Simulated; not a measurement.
# AlSiH3 (singlet): trial inputs and their diagnosis

2 inputs are run for AlSiH3 (singlet) as typed; the log has to tell whether the result can be used and what must change.

Program: an electronic-structure code, Gaussian basis. Level of theory: the settings change from run to run. These are calculated values, not measurements.

## Step 1: What is computed

The geometry is a PBE0/def2-TZVP stationary point (not a proven minimum) of the parent state, kept for this charge and spin.

5 atoms, charge 0, spin multiplicity 1.

Atoms are counted from 1 here; the program's logs count them from 0.

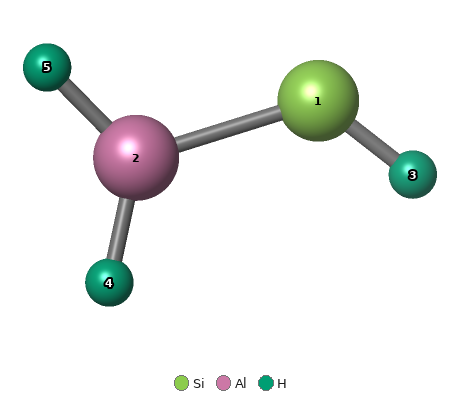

The geometry (silicon green, aluminium pink, hydrogen teal); atoms are numbered from 1 in the order of the file.

## Step 2: Input 1

Contents of in.yaml:

```yaml
crystal:
  periodic: [false, false, false]
  atoms:
    - {symbol: Si, position_ang: [0.000000, -0.166424, 2.268993]}
    - {symbol: Al, position_ang: [0.000000, 0.085441, -2.238106]}
    - {symbol: H, position_ang: [0.000000, 2.060603, 4.016833]}
    - {symbol: H, position_ang: [0.000000, 2.775285, -3.563226]}
    - {symbol: H, position_ang: [0.000000, -2.485768, -3.765548]}
basis:
  gaussian: {orbitals: def2-mTZVP}
correlation: {active_space: {ras: {orbitals: [5, 0, 38], electrons: 10, max_holes: 2, max_particles: 2}, fixed_orbitals: true}}
scf: {lower_state_search: off}
```

Started as:

```
$ dft run in.yaml --threads 1 --pin off --events-out ev --progress --plain --max-ram 2393MiB
```

The program printed:

```text
Functional definition: HF
  name "HF"
  cite "Fock, Z. Phys. 61, 126 (1930) doi:10.1007/BF01340294"
  parent pbe
  exchange = exact_x
  correlation = 0
these checks for a lower state are left out or cut short: stability, starts, cluster_reference, orbital_swaps, neighbouring_geometries, increment
484 factors; integrals over basis functions are off by at most 4.7e-4 eV
mean field evaluation 1: about -14471.2763 eV, gradient 2.1e1 eV
mean field evaluation 2: about -14471.2768 eV, gradient 2.1e1 eV
mean field evaluation 4: about -14476.3562 eV, gradient 7.4e0 eV
mean field evaluation 8: about -14477.4169 eV, gradient 3.8e-1 eV
mean field evaluation 16: about -14477.4189 eV, gradient 2.2e-6 eV
mean field -14477.41889554 eV, -532.0353312640 hartree, gradient 2.2e-6 eV, S^2 0.000000; 0 other end points of the search recorded, 0 dependent functions left out
reference -14477.41889554 eV, -532.0353312640 hartree; 15, 15 occupied and 38, 38 virtual orbitals, 484 factors
state -14483.46340510 eV, -532.2574628933 hartree
Total energy: -14483.46340510 eV, -532.2574628933 hartree
Checks for a lower state left out: stability, starts, cluster_reference, orbital_swaps, neighbouring_geometries, increment
```

Wall time 1.7 s (1 thread of Arm Neoverse N1, shared host).

**Diagnosis.** The run converged, which proves nothing about the input. The coordinates are scaled by the bohr-ångström factor. The shortest distance is 2.83 Å, against 1.50 Å in the geometry of step 1. Its energy belongs to another geometry. To mend it, restore the coordinates in ångström.

## Step 3: Input 2

Contents of in.yaml:

```yaml
crystal:
  periodic: [false, false, false]
  atoms:
    - {symbol: Si, position_ang: [0.000000, -0.088069, 1.200716]}
    - {symbol: Al, position_ang: [0.000000, 0.045214, -1.184371]}
    - {symbol: H, position_ang: [0.000000, 1.090439, 2.125646]}
    - {symbol: H, position_ang: [0.000000, 1.468638, -1.885604]}
    - {symbol: H, position_ang: [0.000000, -1.315430, -1.992670]}
basis:
  gaussian: {orbitals: cc-pVDZ}
magnetization: {spin_polarized: false, initial_magnetization: 4}
correlation: {method: mp2, electrons: outside_noble_gas}
output: {forces: true}
```

The command is unchanged.

The program printed, shortened:

```text
Functional definition: HF
  name "HF"
  cite "Fock, Z. Phys. 61, 126 (1930) doi:10.1007/BF01340294"
  parent pbe
[...]
494 factors; integrals over basis functions are off by at most 1.2e-3 eV
[...]
mean field -14485.56709479 eV, -532.3347720635 hartree, gradient 2.7e-6 eV, S^2 6.000000; 7 other end points of the search recorded, 0 dependent functions left out
[...]
10 core orbitals not correlated: weight in the atoms' cores, before any rotation towards them, 1.000 or more for the frozen orbitals, at most 0.000 for the correlated occupied ones
reference -14485.56709479 eV, -532.3347720635 hartree; 7, 3 occupied and 34, 38 virtual orbitals, 494 factors
second order -3.37637800 eV of doubles, -0.04414938 eV of singles
[...]
Total energy: -14488.98762217 eV, -532.4604741263 hartree
Atom 0 at     0.000000    -0.088069     1.200716 Å, force    -0.000000    -1.004893     2.629689 eV/Å
Atom 1 at     0.000000     0.045214    -1.184371 Å, force     0.000000     1.078578    -3.422071 eV/Å
Atom 2 at     0.000000     1.090439     2.125646 Å, force     0.000000     0.320090    -0.352596 eV/Å
Atom 3 at     0.000000     1.468638    -1.885604 Å, force     0.000000     0.191052     0.459195 eV/Å
Atom 4 at     0.000000    -1.315430    -1.992670 Å, force    -0.000000    -0.584826     0.685783 eV/Å
Dipole moment:    -0.000000    -0.020061     0.805073 e Å
```

Wall time 4.1 s (1 thread of Arm Neoverse N1, shared host).

Diagnosis: The run converged, which proves nothing about the input. Far too many unpaired electrons are asked for. Its energy belongs to the state of multiplicity 5, not to the singlet that was meant. Cure: set initial_magnetization to that of the wanted state.

## Step 4: Summary

| input | level | ended | cause | time |
| --- | --- | --- | --- | --- |
| 1 | CISD/def2-mTZVP | converged | the coordinates are scaled by the bohr-ångström factor | 1.7 s |
| 2 | MP2 on ROHF/cc-pVDZ | converged | far too many unpaired electrons are asked for | 4.1 s |

2 converged. The input that converges on a wrong geometry or spin is the dangerous one: no error points at it, so geometry and ⟨S²⟩ have to be checked.
